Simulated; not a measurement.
**SiH4O: geometry relaxation**

System: SiH4O.
Method: RKS PBE0-D4/def2-TZVP.

Figures and captions count atoms from 1; the log counts them from 0 in places.

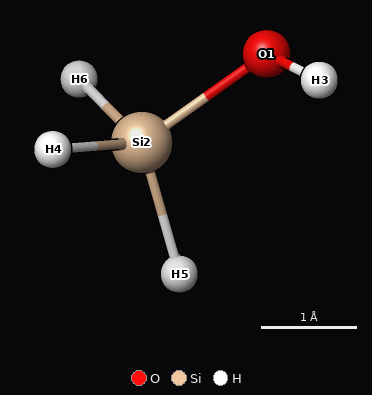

Figure 1. The starting structure (ball-and-stick view, seen at a tilt; atoms are numbered from 1 in the order of the input). Bond lengths as drawn: H–O 0.96 Å, H–Si 1.48 to 1.49 Å and O–Si 1.65 Å.

**Input file**
```yaml
crystal:
  periodic: [false, false, false]
  atoms:
    - {symbol: O, position_ang: [0.929589, 0.237579, -0.885123]}
    - {symbol: Si, position_ang: [0.563195, -1.259456, -1.481886]}
    - {symbol: H, position_ang: [0.969970, 0.967235, -1.504481]}
    - {symbol: H, position_ang: [1.572781, -1.694879, -2.485223]}
    - {symbol: H, position_ang: [-0.774726, -1.278498, -2.130274]}
    - {symbol: H, position_ang: [0.582841, -2.171434, -0.317006]}
basis:
  gaussian: {orbitals: def2-TZVP}
hamiltonian: {xc: pbe0, dispersion: d4}
relax: {f_tol: 0.005, max_steps: 200}
```

Hardware: 4 CPU threads, shared host.

Command:
```bash
dft run in.yaml --threads 4 --pin off --events-out ev --progress --plain --max-ram 66560MiB --backend cpu
```

**Output**
```
Functional definition: PBE0
  name "PBE0"
  cite "Adamo & Barone, J. Chem. Phys. 110, 6158 (1999) doi:10.1063/1.478522"
  cite "Perdew, Burke & Ernzerhof, Phys. Rev. Lett. 77, 3865 (1996) doi:10.1103/PhysRevLett.77.3865"
  parent pbe
  parameter a = 0.25
  parameter kappa = 0.804
  parameter beta = 0.06672455060314922
  exchange = (1 - a)*pbe_x(kappa = kappa, mu = beta*pi^2/3) + a*exact_x
  correlation = pbe_c(beta = beta)
595 factors; their error is unknown
mean field evaluation 1: about -9982.2100 eV, gradient 5.0e1 eV
mean field evaluation 2: about -9974.4217 eV, gradient 8.2e1 eV
mean field evaluation 4: about -9986.1918 eV, gradient 1.1e0 eV
mean field evaluation 8: about -9986.2325 eV, gradient 1.8e-1 eV
mean field -9986.23249960 eV, -366.9872754487 hartree, gradient 4.1e-5 eV, S^2 0.000000; 0 other end points of the search recorded, 0 dependent functions left out
the calculation of the forces begins
reference -9986.23252500 eV, -366.9872763823 hartree; 13, 13 occupied and 79, 79 virtual orbitals, 595 factors
relax step   1: F+E_penalty+E_count = -9986.28547749 eV  Δ(F+E_penalty+E_count) = +0.000e0 eV  max|allowed force component| = 1.843e-1 eV/Å  Δτ_max = 0.0000 Å  (22 SCF iters, accepted)
these checks for a lower state are left out or cut short: starts, cluster_reference, orbital_swaps, neighbouring_geometries, increment
595 factors; their error is unknown
mean field evaluation 16: about -9986.1949 eV, gradient 3.5e-1 eV
mean field -9986.23314322 eV, -366.9872991016 hartree, gradient 8.4e-6 eV, S^2 0.000000; 0 other end points of the search recorded, 0 dependent functions left out
the calculation of the forces begins
reference -9986.23316862 eV, -366.9873000348 hartree; 13, 13 occupied and 79, 79 virtual orbitals, 595 factors
relax step   2: F+E_penalty+E_count = -9986.28612746 eV  Δ(F+E_penalty+E_count) = -6.500e-4 eV  max|allowed force component| = 9.007e-2 eV/Å  Δτ_max = 0.0059 Å  (29 SCF iters, accepted)
these checks for a lower state are left out or cut short: starts, cluster_reference, orbital_swaps, neighbouring_geometries, increment
595 factors; their error is unknown
mean field -9986.23318114 eV, -366.9873004949 hartree, gradient 8.3e-6 eV, S^2 0.000000; 0 other end points of the search recorded, 0 dependent functions left out
the calculation of the forces begins
reference -9986.23320650 eV, -366.9873014268 hartree; 13, 13 occupied and 79, 79 virtual orbitals, 595 factors
relax step   3: F+E_penalty+E_count = -9986.28618957 eV  Δ(F+E_penalty+E_count) = -6.211e-5 eV  max|allowed force component| = 9.188e-2 eV/Å  Δτ_max = 0.0041 Å  (29 SCF iters, accepted)
these checks for a lower state are left out or cut short: starts, cluster_reference, orbital_swaps, neighbouring_geometries, increment
595 factors; their error is unknown
mean field evaluation 32: about -9986.2333 eV, gradient 7.0e-5 eV
mean field -9986.23328728 eV, -366.9873043955 hartree, gradient 1.5e-5 eV, S^2 0.000000; 0 other end points of the search recorded, 0 dependent functions left out
the calculation of the forces begins
reference -9986.23331265 eV, -366.9873053278 hartree; 13, 13 occupied and 79, 79 virtual orbitals, 595 factors
relax step   4: F+E_penalty+E_count = -9986.28628583 eV  Δ(F+E_penalty+E_count) = -9.626e-5 eV  max|allowed force component| = 1.789e-3 eV/Å  Δτ_max = 0.0023 Å  (20 SCF iters, accepted)
```

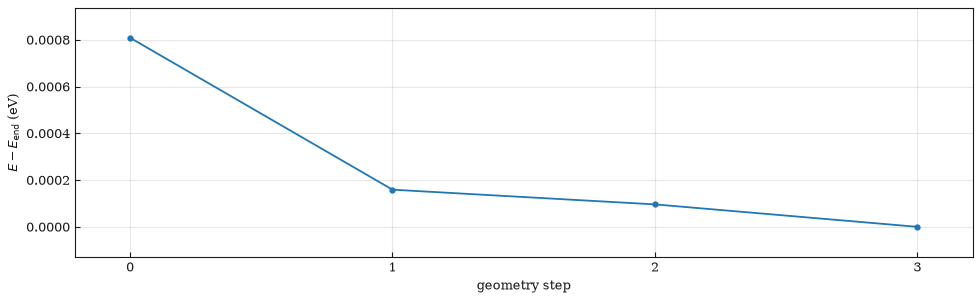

Figure 2. Progress of the relaxation, step by step (the first geometry is step 0 here and step 1 in the log). The energy falls by 0.001 eV in 3 geometry steps. The largest force component goes from 0.18 to 0.0018 eV/Å. The atom that moves furthest after the best rigid fit is H4 (0.007 Å). Largest moves by element: H 0.007 Å, Si 0.006 Å, O 0.002 Å. Among the contacts that change: O1–Si2 1.653 → 1.648 Å. (Atoms are counted from 1 in the order of the input.)

```
595 factors; their error is unknown
mean field -9986.23328728 eV, -366.9873043955 hartree, gradient 1.8e-5 eV, S^2 0.000000; 1 other end points of the search recorded, 0 dependent functions left out
the calculation of the forces begins
reference -9986.23331265 eV, -366.9873053278 hartree; 13, 13 occupied and 79, 79 virtual orbitals, 595 factors
Total energy: -9986.28631120 eV, -366.9892529885 hartree
Atom 0 at     0.927660     0.238249    -0.884893 Å, force     0.000222    -0.001720     0.001270 eV/Å
Atom 1 at     0.567909    -1.255088    -1.481498 Å, force     0.000232     0.001789     0.000178 eV/Å
Atom 2 at     0.968781     0.969267    -1.501944 Å, force    -0.000709    -0.000091    -0.001545 eV/Å
Atom 3 at     1.570696    -1.700947    -2.487835 Å, force    -0.000386    -0.000009     0.000237 eV/Å
Atom 4 at    -0.772432    -1.280120    -2.129515 Å, force     0.000609     0.000335    -0.000076 eV/Å
Atom 5 at     0.581036    -2.170815    -0.318307 Å, force     0.000031    -0.000304    -0.000064 eV/Å
Dipole moment:    -0.012686     0.133295    -0.248633 e Å
```

**Trajectory as extended XYZ (Å, eV, eV/Å), 4 frames, from step=1 to step=4**
```
6
Properties=species:S:1:pos:R:3:forces:R:3 step=1 energy=-9986.28548
O     0.9296    0.2376   -0.8851   -0.0495  -0.0984  -0.0388
Si    0.5632   -1.2595   -1.4819    0.1158   0.1843   0.0523
H     0.9700    0.9672   -1.5045   -0.0024  -0.0204   0.0075
H     1.5728   -1.6949   -2.4852   -0.0166  -0.0314  -0.0157
H    -0.7747   -1.2785   -2.1303   -0.0290  -0.0159  -0.0088
H     0.5828   -2.1714   -0.3170   -0.0182  -0.0182   0.0035
6
Properties=species:S:1:pos:R:3:forces:R:3 step=2 energy=-9986.28613
O     0.9279    0.2396   -0.8837   -0.0195  -0.0785  -0.0329
Si    0.5677   -1.2563   -1.4819    0.0253   0.0901   0.0381
H     0.9696    0.9689   -1.5030   -0.0007  -0.0024   0.0009
H     1.5712   -1.6995   -2.4886   -0.0009  -0.0045   0.0010
H    -0.7724   -1.2811   -2.1285   -0.0097   0.0009  -0.0092
H     0.5796   -2.1710   -0.3183    0.0055  -0.0055   0.0021
6
Properties=species:S:1:pos:R:3:forces:R:3 step=3 energy=-9986.28619
O     0.9272    0.2363   -0.8860    0.0163   0.0919   0.0008
Si    0.5679   -1.2552   -1.4817   -0.0129  -0.0423  -0.0222
H     0.9692    0.9698   -1.5012   -0.0035  -0.0361   0.0239
H     1.5710   -1.7004   -2.4879   -0.0012  -0.0047  -0.0015
H    -0.7727   -1.2802   -2.1294    0.0015  -0.0027  -0.0010
H     0.5811   -2.1698   -0.3178   -0.0003  -0.0061   0.0001
6
Properties=species:S:1:pos:R:3:forces:R:3 step=4 energy=-9986.28629
O     0.9277    0.2382   -0.8849    0.0002  -0.0017   0.0013
Si    0.5679   -1.2551   -1.4815    0.0002   0.0018   0.0002
H     0.9688    0.9693   -1.5019   -0.0007  -0.0001  -0.0015
H     1.5707   -1.7009   -2.4878   -0.0004   0.0000   0.0002
H    -0.7724   -1.2801   -2.1295    0.0006   0.0003  -0.0001
H     0.5810   -2.1708   -0.3183    0.0000  -0.0003  -0.0001
```

**Results in brief**

- outcome: converged
- total energy: −9986.2863 eV
- mean-field energy: −9986.2333 eV
- dispersion energy: −0.0530 eV
- SCF solution under orbital rotations: stable
- largest force (length of the vector) at the end: 0.002 eV/Å
- dipole moment: 1.36 D
- wall time: 2.2 s (CPU time 6.8 s)
- peak memory: 0.71 GiB

Hardware used: 4 threads of AMD EPYC 7R13. The machine was shared, and the program was a development build.
